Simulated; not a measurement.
# BePd: vibrational heat capacity

BePd, cubic, space group Pm3̄m (No. 221), a = 2.797 Å. The phonons behind the curve were computed with PBEsol from force constants that density-functional perturbation theory gave on 4 × 4 × 4 wavevectors (a plane-wave cutoff of 420 eV and 16 × 16 × 16 k-points), at the computed lattice constants.

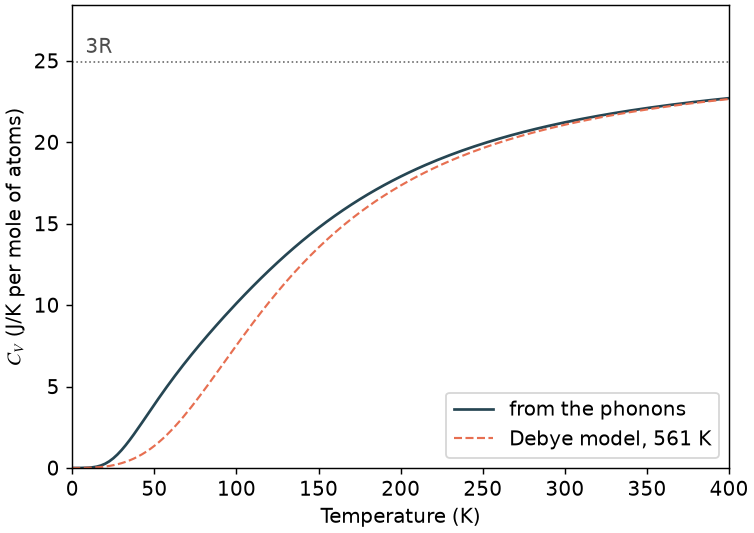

At 300 K the heat capacity is 21.2 J/K per mole of atoms, 85 % of the classical 3R = 24.9. It passes half of the classical value at 123 K. The highest phonon frequency is 463 cm⁻¹, which corresponds to 666 K: far below that temperature the stiffest modes are hardly excited. The dashed line is a Debye model with 561 K, taken from the second moment of the spectrum. It departs most near 70 K, where it is 3.2 J/K lower than the sum over the computed modes. All of this is harmonic, at constant volume.

Run time: 3.2 min on 4 threads of Intel Xeon Platinum 8375C at 2.90GHz (Ice Lake), shared host (DFPT phonons, PBEsol, BePd, 2 atoms, k-mesh 16×16×16, cutoff 420 eV, q-mesh 4×4×4).
